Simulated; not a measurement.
# Mo$_{3}$Ru: single-point calculation

- system: Mo$_{3}$Ru (4 atoms in the cell)
- method: DFT, PBE, plane waves, PAW, Ueff = 1 eV on Mo d, no spin polarisation

The structure was made by a generator, so it may or may not be a known phase. Figures and captions count atoms from 1; the log counts them from 0 in places.

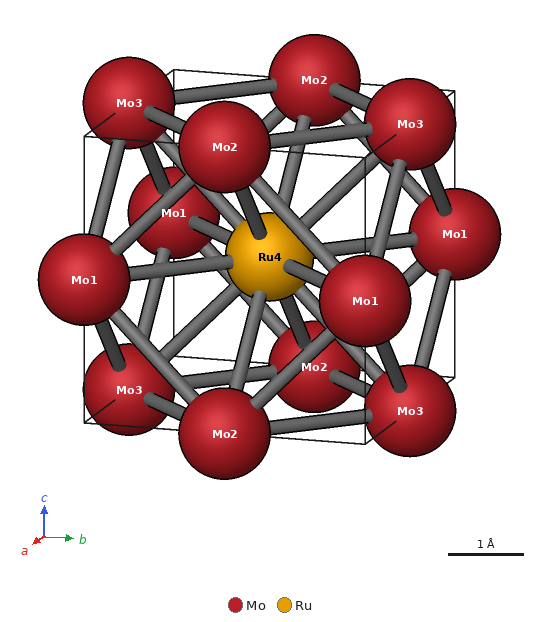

**Figure 1.** The structure (ball-and-stick view of the cell of the calculation, seen slightly off an axis; atoms are numbered from 1 in the order of the input). An atom can appear more than once, as a periodic image. Near neighbours in the periodic cell (some may lie outside the picture): Mo has 8 Mo at 2.79 Å and 4 Ru at 2.79 Å; Ru has 12 Mo at 2.79 Å.

### Input file
```yaml
crystal:
  lattice:
    - [3.9485257769, 0.0, 0.0]
    - [0.0, 3.9485257769, 0.0]
    - [0.0, 0.0, 3.9485257769]
  atoms:
    - { symbol: Mo, position: [0.0, 0.0, 0.5] }
    - { symbol: Mo, position: [0.0, 0.5, 0.0] }
    - { symbol: Mo, position: [0.5, 0.0, 0.0] }
    - { symbol: Ru, position: [0.5, 0.5, 0.5] }
basis:
  ecutwfc: 420
kpoints:
  mp_grid: { grid: [12, 12, 12] }
hamiltonian:
  xc: pbe
  hubbard: { sites: [{ species: Mo, l: d, u_eff: 1.0 }], double_counting: amf }
scf:
  occupations: { method: gaussian, width: 0.1 }
  convergence: { dr2_threshold: 1.0e-11 }
output:
  forces: true
  eigenvalues: true
  stress: true
```

Launch command:
```bash
dft run input.yaml --threads 1 --pin off --max-ram 2560MiB --backend cpu --events-out ev --progress --plain --runs-dir out
```

### What the program printed
```
Mo: projections on atomic orbitals take those of the free atom [Ar 3d10] 4s2 4p6 4d5 5s1, of charge +0.00 (hamiltonian.pseudopotentials.projection_atoms); the dataset's partial waves leave at most 6.0e-6 of an orbital's norm unspanned inside its sphere
Ru: projections on atomic orbitals take those of the free atom [Ar 3d10] 4s2 4p6 4d7 5s1, of charge +0.00 (hamiltonian.pseudopotentials.projection_atoms); the dataset's partial waves leave at most 8.1e-6 of an orbital's norm unspanned inside its sphere
Engine: dft, x86_64-unknown-linux-gnu
Pseudopotentials: kind: paw
Pseudopotential: Mo, paw, valence charge 14, recommended cutoff 420 eV (normal), Mo.paw
Pseudopotential: Ru, paw, valence charge 16, recommended cutoff 420 eV (normal), Ru.paw
Functional definition: PBE
  parameter kappa = 0.804
  parameter beta = 0.06672455060314922
  exchange = pbe_x(kappa = kappa, mu = beta*pi^2/3)
  correlation = pbe_c(beta = beta)
Crystal: 4 atoms, lattice volume = 61.561 Å³
Basis set: ecut = 420 eV, 1213 PW (Γ), exchange–correlation on 54×54×54 points (8 copies of the dense FFT grid, shifted against one another)
Bands: 35, of which v1, the nominal top of the filled ones, is band 29 counted from 1 (28 counted from 0)
Symmetry: 48 space group operations
Space group: Pm-3m (ITA 221), of the structure as read, at distance tolerance 3.9e-5 Å
k-points: 84 of 1728
Non-local potential: Mo, projectors of the file, l = 0: 3, l = 1: 2, l = 2: 2, l = 3: 1
Non-local potential: Ru, projectors of the file, l = 0: 3, l = 1: 2, l = 2: 2, l = 3: 1
PAW form: soft (Blöchl's): semilocal exchange-correlation on the pseudo side does not see the compensation charge
PAW one-centre angular grid: Mo, 590 points (default); XC on 64 Gauss nodes
PAW one-centre angular grid: Ru, 590 points (default); XC on 64 Gauss nodes
Initial density: superposition of atomic densities (chi_scale 0.1, normalization cell, long waves kept (reshape's long-wave potential 0.00 eV rms))
Initial wavefunctions: pseudopotential atomic-orbital guess
Functional: x = pbe(κ = 0.804, μ = 0.2195149727645171), c = pbe(β = 0.06672455060314922)
SCF iter   1: F=—  HF=-20748.285699 eV  |F-HF|=—  |Δ(HF+E_count)|=         —  Δρ=1.07e-1  dr2=7.13e0  ethr=3.10e-3  ⟨swp⟩=4.7  Hψ=9426  notcnv=0
preconditioner: auto → Kerker (q_TF=auto, 2.701 Å⁻¹)  [metal: Δε(μ)=0.013 eV  Ē_g=4.489 eV  σ=0.100 eV  W_gap=0.07  n_scr=18 (ndim 8)  ℏωp=24.1 eV  f_vac=0.000  D(μ)=3.32/eV (n_scr^D=26)]
SCF iter   2: F=—  HF=-20746.492818 eV  |F-HF|=—  |Δ(HF+E_count)|=    1.79e0  Δρ=5.49e-2  dr2=2.00e0  ethr=3.10e-3  ⟨swp⟩=2.0  Hψ=6113  notcnv=0  defer=92
SCF iter   3: F=—  HF=-20746.156921 eV  |F-HF|=—  |Δ(HF+E_count)|=   3.36e-1  Δρ=4.63e-2  dr2=2.43e0  ethr=3.10e-3  ⟨swp⟩=2.5  Hψ=4777  notcnv=0  defer=92
SCF iter   4: F=—  HF=-20745.957096 eV  |F-HF|=—  |Δ(HF+E_count)|=   2.00e-1  Δρ=9.98e-3  dr2=4.00e-2  ethr=3.10e-3  ⟨swp⟩=2.0  Hψ=3957  notcnv=0  defer=93
SCF iter   5: F=—  HF=-20745.961173 eV  |F-HF|=—  |Δ(HF+E_count)|=   4.08e-3  Δρ=2.18e-3  dr2=5.15e-3  ethr=6.89e-5  ⟨swp⟩=2.0  Hψ=5050  notcnv=0  defer=94
SCF iter   6: F=—  HF=-20745.960857 eV  |F-HF|=—  |Δ(HF+E_count)|=   3.16e-4  Δρ=2.80e-4  dr2=3.42e-5  ethr=8.88e-6  ⟨swp⟩=2.0  Hψ=3188  notcnv=0  defer=94
SCF iter   7: F=—  HF=-20745.960862 eV  |F-HF|=—  |Δ(HF+E_count)|=   5.53e-6  Δρ=5.68e-5  dr2=2.60e-6  ethr=5.90e-8  ⟨swp⟩=2.4  Hψ=4796  notcnv=0  defer=94
SCF iter   8: F=—  HF=-20745.960864 eV  |F-HF|=—  |Δ(HF+E_count)|=   2.02e-6  Δρ=9.47e-6  dr2=6.60e-8  ethr=4.48e-9  ⟨swp⟩=2.2  Hψ=4161  notcnv=0  defer=94
SCF iter   9: F=—  HF=-20745.960864 eV  |F-HF|=—  |Δ(HF+E_count)|=   2.07e-8  Δρ=2.37e-6  dr2=4.48e-9  ethr=1.14e-10  ⟨swp⟩=2.2  Hψ=4872  notcnv=0  defer=94
SCF iter  10: F=—  HF=-20745.960864 eV  |F-HF|=—  |Δ(HF+E_count)|=  6.62e-10  Δρ=2.59e-7  dr2=2.90e-11  ethr=7.73e-12  ⟨swp⟩=2.1  Hψ=3953  notcnv=0  defer=94
SCF iter  11: F=-20745.960864 eV  HF=-20745.960864 eV  |F-HF|=0.00e0  |Δ(HF+E_count)|=    0.00e0  Δρ=5.51e-8  dr2=2.04e-12  ethr=1.00e-12  ⟨swp⟩=8.2  Hψ=12775  notcnv=0
SCF 1 converged in 11 iterations: F = -20745.960864 eV  dr2 = 2.04e-12
  greatest PAW one-centre occupation: 0.998 electrons in one spin orbital (limit 2), on the Mo atom at site 2 (counted from 0), in its partial waves of l = 0
```

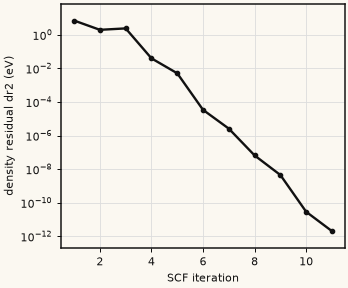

**Figure 2.** Convergence of the self-consistent field: density residual dr2 against the SCF iteration. The residual falls almost steadily, with no more than small rises.

```
SCF converged after 11 iterations
Free energy (F): -20745.960864 eV
Harris-Foulkes:  -20745.960864 eV  (|F-HF|=0.00e0)
Internal energy: -20745.941125 eV  (E = F + TS)
E sigma→0 (E₀):  -20745.950994 eV
Entropy (-TS):   -0.019739 eV (-4.935 meV/atom)
Fermi energy:    20.850280 eV
--- Per-component energies (eV) ---
  E_band       = -244.587960
  E_kinetic    = 1836.967890
  E_local      = -3738.840196  (includes V_loc(G=0)·N_el)
  E_nonlocal   = 772.105757
  E_hartree    = 1232.496202
  E_xc         = -740.686706
  E_vxc        = -925.809906  (∫ρ·V_xc dr)
  E_hubbard    = -0.058459  (on-site DFT+U / exact-exchange correction)
  E_vhub       = -0.116918  (the Hubbard potential's part of the band-sum identity)
  E_paw        = -13064.720858  (= ΣΔE_a)
  E_vpaw       = -653.886886  (= ΣTr[D̂ρ^β])
  E_aug_tail   = -0.000057  (compensation charges beyond the density's cutoff)
  E_ewald      = -7043.204697
  E_smearing   = -0.019739  (= −TS)
  E_closure    = 0.000000  (closes the sum)
  Σ components = -20745.960864   (vs F -20745.960864, Δ=0.00e0)
DFT+U double counting: amf (around mean field; hamiltonian.hubbard.double_counting)
--- Forces (eV/Å), atoms counted from 1 ---
  atom   1  Mo     0.00000000     0.00000000     0.00000000
  atom   2  Mo     0.00000000     0.00000000     0.00000000
  atom   3  Mo    -0.00000000    -0.00000000     0.00000000
  atom   4  Ru     0.00000000    -0.00000000    -0.00000000
  max |Σ_I F_I| component: 3.52e-29 eV/Å
--- Stress (GPa, compression-positive) ---
        0.140197       0.000000       0.000000
        0.000000       0.140197       0.000000
        0.000000       0.000000       0.140197
  P = ⅓ Tr σ = 0.1402 GPa (1.402 kbar)
--- Band table (eV; the first three rows and the last of 84) ---
  k-point 0: bands = ["-51.5415", "-39.9556", "-39.6953", "-39.6953", "-21.5577", "-21.5577", "-21.5577", "-14.3856", "-14.3856", "-14.3856", "-13.8041", "-13.8041", "-13.8041", "-13.4211", "-13.4211", "-13.4211", "13.8687", "15.6000", "15.6018", "15.6018", "16.1394", "16.1394", "16.1394", "19.5790", "19.5790", "19.5790", "22.0566", "22.0566", "24.2705", "24.2705", "24.2858", "24.2858", "24.2858", "24.8015", "24.8015"]
  k-point 1: bands = ["-51.5415", "-39.9518", "-39.6993", "-39.6953", "-21.5574", "-21.5574", "-21.5573", "-14.3771", "-14.3771", "-14.3722", "-13.8074", "-13.8074", "-13.8057", "-13.4402", "-13.4284", "-13.4284", "13.9650", "15.6580", "15.6743", "15.6781", "16.1828", "16.2109", "16.2109", "19.4972", "19.6318", "19.6318", "21.9572", "22.0776", "23.5129", "23.5129", "24.0852", "24.2191", "24.2817", "24.5366", "24.7622"]
  k-point 2: bands = ["-51.5415", "-39.9407", "-39.7109", "-39.6952", "-21.5565", "-21.5565", "-21.5563", "-14.3527", "-14.3527", "-14.3323", "-13.8176", "-13.8176", "-13.8103", "-13.4957", "-13.4485", "-13.4485", "14.2466", "15.8192", "15.8826", "15.9035", "16.3117", "16.4237", "16.4237", "19.2655", "19.7862", "19.7862", "21.6711", "22.1375", "22.4494", "22.4494", "23.5197", "23.9110", "24.0364", "24.2714", "24.3185"]
  k-point 83: bands = ["-51.5417", "-39.7837", "-39.7837", "-39.7837", "-21.5700", "-21.5700", "-21.5700", "-14.7177", "-14.3022", "-14.3022", "-14.3022", "-13.4754", "-13.4754", "-13.4754", "-13.4408", "-13.4408", "15.7828", "15.9025", "15.9025", "15.9025", "18.9711", "18.9711", "19.4380", "19.4380", "19.4380", "19.8450", "19.8450", "19.8450", "22.2173", "22.2173", "22.2173", "22.5405", "23.9553", "23.9553", "23.9553"]
Occupation matrices written to [file]
```

### Results in brief

```csv
quantity,value
outcome,converged
space group (tolerance 0.01 Å),Pm-3m (221)
electrons treated,58
free energy,−20745.9609 eV
Fermi energy,20.850 eV
gap on the k-point mesh,none (metallic)
pressure,0.14 GPa
largest force (length of the vector),under 0.001 eV/Å
hardware,"1 thread of Intel Xeon @ 2.50GHz (Skylake/Cascade Lake), 189 GiB of memory available, shared host"
wall time,38 s
peak memory,0.57 GiB
```

### Remarks

Settings chosen away from the usual ones: hamiltonian.hubbard set to {"sites": [{"species": "Mo", "l": "d", "u_eff": 1.0}], "double_counting": "amf"}; scf.convergence.dr2_threshold set to 1e-11.
